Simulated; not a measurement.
# Single-point calculation of W4O11 (charge +2)

W4O11 (defect cell, 15 atoms in the cell, total charge +2), computed with DFT PBEsol, scalar-relativistic, plane waves, PAW, no spin polarisation.

The structure derives from a Materials Project entry. Figures and captions count atoms from 1; the log counts them from 0 in places.

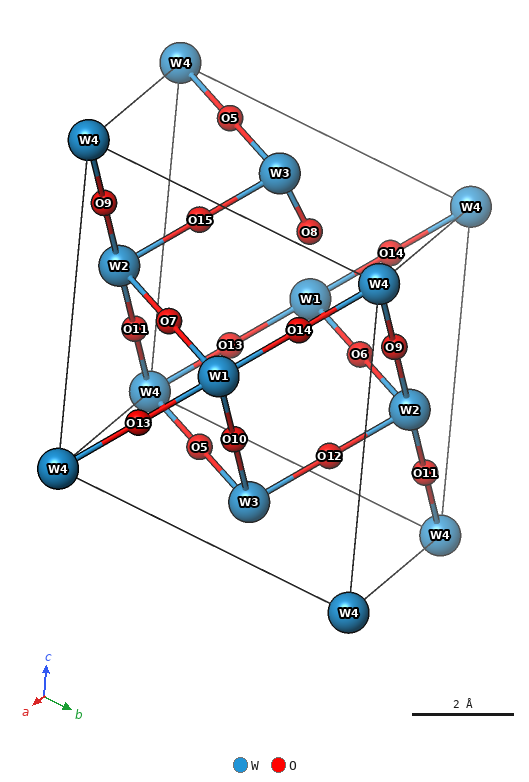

**Figure 1.** The structure (ball-and-stick view of the cell of the calculation, seen slightly off an axis; atoms are numbered from 1 in the order of the input). Near neighbours in the crystal (not all of them lie inside the picture): W has 5 O at 1.45 to 1.90 Å; W has 6 O at 1.90 Å; O has 2 W at 1.90 Å; O has 1 W at 1.45 Å.

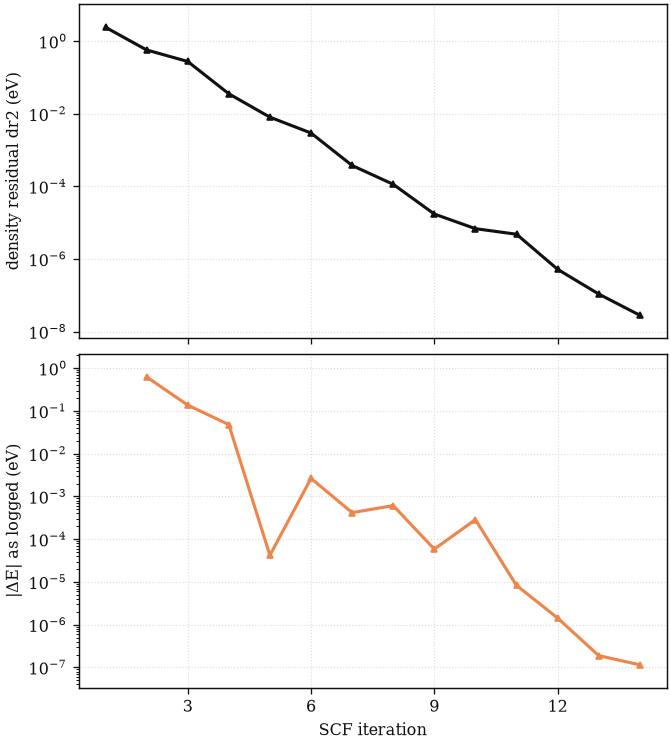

**Figure 2.** Convergence of the self-consistent field: density residual dr2 and size of the energy change against the SCF iteration. The residual falls at every step.

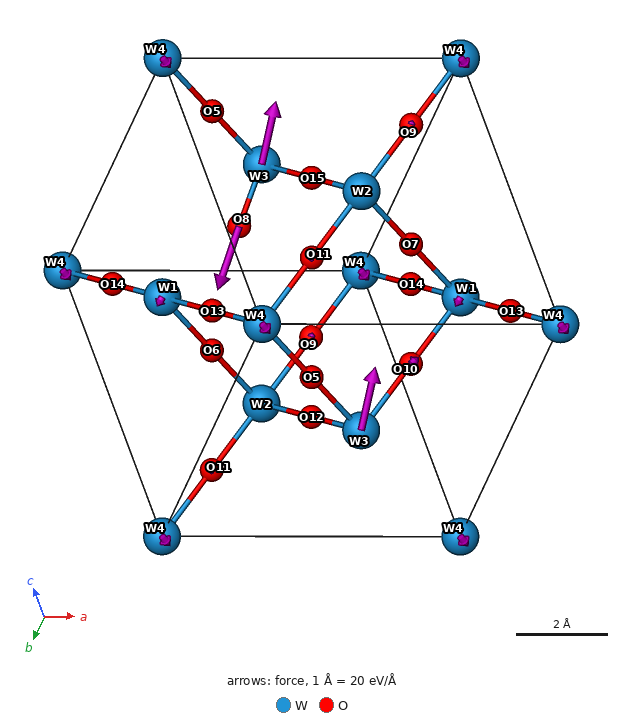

**Figure 3.** Forces on the atoms as pink arrows (ball-and-stick view of the cell of the calculation, seen at an oblique angle; atoms are numbered from 1 in the order of the input); the smallest are left out. The largest act on O8 (30.12 eV/Å); W3 (29.15 eV/Å). The geometry is not a stationary point of this energy.

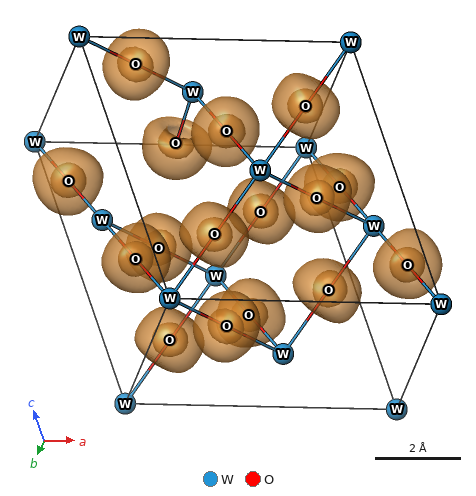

**Figure 4.** Isosurface of the electron localisation function at 0.75 (orange), seen at an oblique angle. Core shells and regions of very low density are left out. Sticks mark near contacts. The outline is the calculation cell. Values along the shortest contacts: W–O (1.45 Å): the ELF is about 0.45 at the midpoint. The fields are those of the smooth PAW valence density.

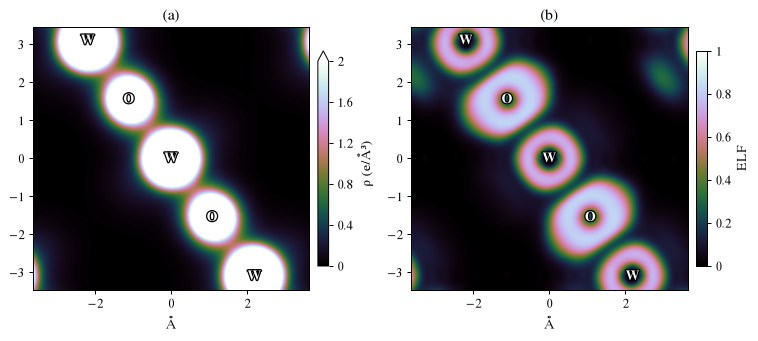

**Figure 5.** (a) valence charge density (pseudo); (b) electron localisation function on the (101̄) plane of the calculation cell. Atoms in the plane: W and O. The density dies away to nearly zero in the voids. The strong features right at W lie inside the PAW spheres (semicore, d or f shells) and say nothing about bonding.

The input and output of the run follow.

## Input
```yaml
crystal:
  lattice:
    - [-3.7995629867, 3.7995629867, 3.7995629867]
    - [3.7995629867, -3.7995629867, 3.7995629867]
    - [3.7995629867, 3.7995629867, -3.7995629867]
  atoms:
    - { symbol: W, position: [0.0, 0.5, 0.5] }
    - { symbol: W, position: [0.5, 0.0, 0.5] }
    - { symbol: W, position: [0.5, 0.5, 0.0] }
    - { symbol: W, position: [0.0, 0.0, 0.0] }
    - { symbol: O, position: [0.25, 0.25, 0.0] }
    - { symbol: O, position: [0.25, 0.75, 0.5] }
    - { symbol: O, position: [0.75, 0.25, 0.5] }
    - { symbol: O, position: [0.4, 0.5881594081, 0.8381594081] }
    - { symbol: O, position: [0.75, 0.0, 0.75] }
    - { symbol: O, position: [0.75, 0.5, 0.25] }
    - { symbol: O, position: [0.25, 0.0, 0.25] }
    - { symbol: O, position: [0.5, 0.75, 0.25] }
    - { symbol: O, position: [0.0, 0.25, 0.25] }
    - { symbol: O, position: [0.0, 0.75, 0.75] }
    - { symbol: O, position: [0.5, 0.25, 0.75] }
total_charge: 2
basis:
  ecutwfc: 420
kpoints:
  mp_grid: { grid: [4, 4, 4] }
hamiltonian:
  xc: pbesol
  pseudopotentials: { kind: paw }
scf:
  occupations: { method: gaussian, width: 0.05 }
output:
  forces: true
  stress: true
  eigenvalues: true
  write_density: true
  write_potential: true
  elf: true
  volumetric_format: npy
```

Launched with:
```bash
dft run input.yaml --threads 4 --pin off --max-ram 8192MiB --backend cpu --events-out ev --progress --plain --runs-dir out
```

## What the program printed
```
Engine: dft, aarch64-unknown-linux-gnu
Pseudopotentials: kind: paw
Pseudopotential: W, paw, valence charge 14, recommended cutoff 420 eV (normal), W.paw
Pseudopotential: O, paw, valence charge 6, recommended cutoff 420 eV (normal), O.paw
Functional definition: PBEsol
  exchange = pbesol_x
  correlation = pbesol_c
Crystal: 15 atoms, lattice volume = 219.412 Å³
Basis set: ecut = 420 eV, 4213 PW (Γ), exchange–correlation on 90×90×90 points (8 copies of the dense FFT grid, shifted against one another)
Bands: 75, of which v1, the nominal top of the filled ones, is band 60 counted from 1 (59 counted from 0)
Symmetry: 1 space group operations
Space group: P1 (ITA 1), of the structure as read, at distance tolerance 6.0e-5 Å
k-points: 36 of 64 (time reversal used)
Non-local potential: W, projectors of the file, l = 0: 3, l = 1: 2, l = 2: 2, l = 3: 1
Non-local potential: O, projectors of the file, l = 0: 2, l = 1: 2, l = 2: 1
PAW form: soft (Blöchl's): semilocal exchange-correlation on the pseudo side does not see the compensation charge
PAW frozen core: W, regenerated for the run's functional, and the local potential with it (the file was generated under x = pbe(κ = 0.804, μ = 0.2195149727645171), c = pbe(β = 0.06672455060314922))
PAW frozen core: O, regenerated for the run's functional, and the local potential with it (the file was generated under x = pbe(κ = 0.804, μ = 0.2195149727645171), c = pbe(β = 0.06672455060314922))
PAW one-centre angular grid: W, 590 points (default); XC on 64 Gauss nodes
PAW one-centre angular grid: O, 110 points (default); XC on 64 Gauss nodes
Initial density: superposition of atomic densities (neutral atoms scaled as one to the charged cell's electrons: chi_scale 0, normalization atom), corrected by the library's trained network
Initial wavefunctions: pseudopotential atomic-orbital guess
Functional: x = pbesol(κ = 0.804, μ = 0.12345679012345678), c = pbesol(β = 0.046)
SCF iter   1: F=—  HF=-47207.979507 eV  |F-HF|=—  |Δ(HF+E_count)|=         —  Δρ=2.56e-2  dr2=2.42e0  ethr=1.77e-3  ⟨swp⟩=6.0  Hψ=10265  notcnv=0  defer=43
preconditioner: auto → Resta (q_TF=auto, 2.467 Å⁻¹)  ε∞=6.0  [insulator: Δε(μ)=0.571 eV  Ē_g=10.513 eV  σ=0.050 eV  W_gap=1.00  n_scr=54 (ndim 8)  ℏωp=23.5 eV  f_vac=0.199  D(μ)=0.00/eV (n_scr^D=0)  ε∞_Penn≈6.0]
SCF iter   2: F=—  HF=-47207.351168 eV  |F-HF|=—  |Δ(HF+E_count)|=   6.28e-1  Δρ=1.35e-2  dr2=5.74e-1  ethr=1.77e-3  ⟨swp⟩=2.9  Hψ=5124  notcnv=0  defer=327
SCF iter   3: F=—  HF=-47207.214567 eV  |F-HF|=—  |Δ(HF+E_count)|=   1.37e-1  Δρ=1.02e-2  dr2=2.76e-1  ethr=4.79e-4  ⟨swp⟩=2.5  Hψ=4085  notcnv=0  defer=327
SCF iter   4: F=—  HF=-47207.166543 eV  |F-HF|=—  |Δ(HF+E_count)|=   4.80e-2  Δρ=2.77e-3  dr2=3.56e-2  ethr=2.30e-4  ⟨swp⟩=2.0  Hψ=3957  notcnv=0  defer=328
SCF iter   5: F=—  HF=-47207.166585 eV  |F-HF|=—  |Δ(HF+E_count)|=   4.19e-5  Δρ=1.56e-3  dr2=8.06e-3  ethr=2.97e-5  ⟨swp⟩=2.0  Hψ=3391  notcnv=0  defer=326
SCF iter   6: F=—  HF=-47207.169239 eV  |F-HF|=—  |Δ(HF+E_count)|=   2.65e-3  Δρ=1.12e-3  dr2=2.95e-3  ethr=6.72e-6  ⟨swp⟩=2.0  Hψ=3691  notcnv=0  defer=326
SCF iter   7: F=—  HF=-47207.169657 eV  |F-HF|=—  |Δ(HF+E_count)|=   4.18e-4  Δρ=3.85e-4  dr2=3.76e-4  ethr=2.46e-6  ⟨swp⟩=2.0  Hψ=3709  notcnv=0  defer=326
SCF iter   8: F=—  HF=-47207.170268 eV  |F-HF|=—  |Δ(HF+E_count)|=   6.11e-4  Δρ=2.16e-4  dr2=1.14e-4  ethr=3.14e-7  ⟨swp⟩=2.0  Hψ=3946  notcnv=0  defer=326
SCF iter   9: F=—  HF=-47207.170327 eV  |F-HF|=—  |Δ(HF+E_count)|=   5.86e-5  Δρ=7.29e-5  dr2=1.73e-5  ethr=9.53e-8  ⟨swp⟩=2.0  Hψ=3946  notcnv=0  defer=326
SCF iter  10: F=—  HF=-47207.170614 eV  |F-HF|=—  |Δ(HF+E_count)|=   2.87e-4  Δρ=4.43e-5  dr2=6.83e-6  ethr=1.45e-8  ⟨swp⟩=2.0  Hψ=3572  notcnv=0  defer=326
SCF iter  11: F=—  HF=-47207.170622 eV  |F-HF|=—  |Δ(HF+E_count)|=   8.30e-6  Δρ=4.42e-5  dr2=4.80e-6  ethr=5.69e-9  ⟨swp⟩=2.0  Hψ=3946  notcnv=0  defer=326
SCF iter  12: F=—  HF=-47207.170624 eV  |F-HF|=—  |Δ(HF+E_count)|=   1.43e-6  Δρ=1.32e-5  dr2=5.18e-7  ethr=4.00e-9  ⟨swp⟩=2.0  Hψ=3944  notcnv=0  defer=326
SCF iter  13: F=—  HF=-47207.170624 eV  |F-HF|=—  |Δ(HF+E_count)|=   1.89e-7  Δρ=6.15e-6  dr2=1.08e-7  ethr=4.32e-10  ⟨swp⟩=2.0  Hψ=3750  notcnv=0  defer=326
SCF iter  14: F=-47207.170624 eV  HF=-47207.170624 eV  |F-HF|=1.84e-8  |Δ(HF+E_count)|=   1.15e-7  Δρ=3.13e-6  dr2=2.81e-8  ethr=8.33e-11  ⟨swp⟩=16.8  Hψ=20607  notcnv=0
SCF 1 converged in 14 iterations: F = -47207.170624 eV  dr2 = 2.81e-8
  greatest PAW one-centre occupation: 1.000 electrons in one spin orbital (limit 2), on the W atom at site 1 (counted from 0), in its partial waves of l = 0
SCF converged after 14 iterations
Free energy (F): -47207.170624 eV
Harris-Foulkes:  -47207.170624 eV  (|F-HF|=1.84e-8)
Internal energy: -47207.170624 eV  (E = F + TS)
E sigma→0 (E₀):  -47207.170624 eV
Fermi energy:    5.914586 eV
--- Per-component energies (eV) ---
  E_band       = -1464.624702
  E_kinetic    = 3671.698638
  E_local      = -10782.882985  (includes V_loc(G=0)·N_el)
  E_nonlocal   = 532.448355
  E_hartree    = 3971.669120
  E_xc         = -1827.162213
  E_vxc        = -1935.802910  (∫ρ·V_xc dr)
  E_paw        = -35414.244560  (= ΣΔE_a)
  E_vpaw       = -893.450091  (= ΣTr[D̂ρ^β])
  E_aug_tail   = 0.026818  (compensation charges beyond the density's cutoff)
  E_ewald      = -7359.999133
  E_core_change = 1.275336  (= ΣΔE_core)
  E_smearing   = -0.000000  (= −TS)
  E_closure    = -0.000000  (closes the sum)
  E_deformation_potential = 27.655255  (in the stress; not in F)
  Σ components = -47207.170624   (vs F -47207.170624, Δ=0.00e0)
--- Forces (eV/Å), atoms counted from 1 ---
  atom   1  W      0.08502256    -4.86507004     0.72860924
  atom   2  W     -0.35504555    -0.03347218    -0.29274555
  atom   3  W     -2.09148004    24.47693201   -15.68779871
  atom   4  W     -0.03159890    -0.35691659     6.61790351
  atom   5  O     -0.00031236    -0.56220080    -1.99621251
  atom   6  O     -0.00706962     0.43020314    -1.10518290
  atom   7  O      0.00986304     0.81232914     1.33170318
  atom   8  O      1.28641693   -27.52815705    12.14365313
  atom   9  O      0.03002572     2.13269122    -0.86132695
  atom  10  O      0.09246944     4.98991363     1.27775747
  atom  11  O      0.02215874    -1.92302002    -0.98260845
  atom  12  O      1.26549339     0.75530062     0.23304522
  atom  13  O     -0.20691554     0.75809824    -0.93226460
  atom  14  O      0.26589601     0.70902029    -0.95504089
  atom  15  O     -0.36493302     0.20451174     0.48046958
  max |Σ_I F_I| component: 1.63e-4 eV/Å
--- Stress (GPa, compression-positive) ---
       -0.672221      -1.257675       0.509172
       -1.257675      25.045279     -10.854656
        0.509172     -10.854654       0.765474
  P = ⅓ Tr σ = 8.3795 GPa (83.795 kbar)
--- Band table (eV; the first three rows and the last of 36) ---
  k-point 0: bands = ["-69.4918", "-69.3515", "-68.8672", "-68.7302", "-34.8252", "-33.8208", "-33.6566", "-33.6104", "-33.5698", "-33.5325", "-33.5221", "-33.1612", "-33.1315", "-33.0634", "-32.9834", "-32.8459", "-12.9272", "-12.5153", "-12.2026", "-12.0666", "-11.7774", "-11.6070", "-10.8519", "-10.7015", "-10.6437", "-10.6320", "-10.2698", "-1.6587", "-1.4540", "-1.4023", "-1.2731", "-0.9974", "-0.8629", "-0.5901", "0.2709", "0.4121", "0.8320", "0.9418", "2.1710", "2.3197", "2.3606", "2.3809", "2.4990", "2.7361", "2.8125", "2.8959", "3.4084", "3.6085", "3.6334", "3.6747", "3.7969", "3.9460", "4.1025", "4.1323", "4.4538", "4.4844", "4.5817", "5.0429", "5.2455", "5.5001", "6.3070", "6.7236", "6.9295", "7.2561", "8.7148", "8.8781", "9.5158", "9.7941", "10.2708", "10.4037", "10.5805", "10.9136", "10.9841", "11.6269", "11.8681"]
  k-point 1: bands = ["-69.4918", "-69.3515", "-68.8672", "-68.7302", "-34.8250", "-33.8208", "-33.6510", "-33.6090", "-33.5701", "-33.5383", "-33.5221", "-33.1615", "-33.1328", "-33.0603", "-32.9836", "-32.8494", "-12.8445", "-12.3988", "-12.1001", "-11.9596", "-11.6522", "-11.5590", "-11.1221", "-10.9080", "-10.7722", "-10.6362", "-10.5415", "-1.4192", "-1.2243", "-1.0263", "-0.8965", "-0.7332", "-0.6767", "-0.1599", "0.2988", "0.5927", "0.8705", "1.0251", "1.8634", "1.9755", "2.0968", "2.1403", "2.2430", "2.3407", "2.4976", "2.6869", "2.9844", "3.0727", "3.2298", "3.8043", "3.8949", "4.0085", "4.1662", "4.2429", "4.3492", "4.4165", "4.6089", "4.8739", "5.1756", "5.4164", "6.9657", "7.0540", "7.3474", "7.6071", "8.6967", "8.7989", "9.2231", "9.4094", "9.8326", "10.1250", "10.4632", "10.6770", "11.3406", "11.6266", "12.2553"]
  k-point 2: bands = ["-69.4918", "-69.3515", "-68.8672", "-68.7302", "-34.8247", "-33.8208", "-33.6447", "-33.6076", "-33.5704", "-33.5448", "-33.5221", "-33.1618", "-33.1340", "-33.0570", "-32.9837", "-32.8528", "-12.7598", "-12.2880", "-11.8649", "-11.6861", "-11.5793", "-11.4988", "-11.4177", "-11.1462", "-11.0601", "-10.8421", "-10.6370", "-1.4002", "-1.2087", "-0.6646", "-0.4797", "0.1694", "0.4040", "0.5177", "0.6705", "0.8439", "0.8632", "1.0729", "1.1191", "1.1248", "1.4440", "1.5720", "1.8259", "1.8628", "1.9402", "2.3616", "2.5968", "2.8635", "3.1705", "3.5429", "3.8435", "3.9725", "4.1330", "4.2479", "4.5892", "4.7527", "4.7900", "5.0500", "5.1045", "5.1751", "7.1916", "7.6464", "8.1906", "8.2994", "8.3550", "8.4561", "8.9471", "9.1106", "9.4120", "9.6895", "10.2607", "10.4013", "11.0680", "11.8380", "12.5111"]
  k-point 35: bands = ["-69.4918", "-69.3515", "-68.8672", "-68.7302", "-34.8253", "-33.8208", "-33.6566", "-33.6105", "-33.5698", "-33.5325", "-33.5221", "-33.1612", "-33.1316", "-33.0635", "-32.9835", "-32.8460", "-12.8765", "-12.4870", "-12.3741", "-11.9788", "-11.7924", "-11.5856", "-10.8551", "-10.7194", "-10.6451", "-10.6158", "-10.2690", "-1.6372", "-1.4787", "-1.4511", "-1.2250", "-1.0094", "-0.8336", "-0.5580", "0.3071", "0.4980", "0.8641", "0.9308", "2.1168", "2.2292", "2.3236", "2.3322", "2.4464", "2.9662", "3.0294", "3.0299", "3.2145", "3.2431", "3.3355", "3.4609", "3.5629", "4.2040", "4.2739", "4.3850", "4.4425", "4.4529", "4.5902", "5.0671", "5.2681", "5.5162", "6.3552", "6.7549", "6.9465", "7.2515", "8.7108", "8.8555", "9.4817", "9.7785", "10.3208", "10.4121", "10.5371", "10.9551", "11.0169", "11.2697", "11.8729"]
```

## Summary

| quantity | value |
| --- | --- |
| outcome | converged |
| electrons treated | 120 |
| free energy | −47207.1706 eV |
| Fermi energy | 5.915 eV |
| gap on the k-point mesh | 0.79 eV |
| pressure | 8.38 GPa |
| largest force (length of the vector) | 30.115 eV/Å |
| hardware | 4 threads of Arm Neoverse N1, 98 GiB of memory available, shared host |
| wall time | 43 s (CPU time 2.7 min) |
| peak memory | 0.86 GiB |

## Remarks

Spin–orbit coupling is left out, which matters for W.
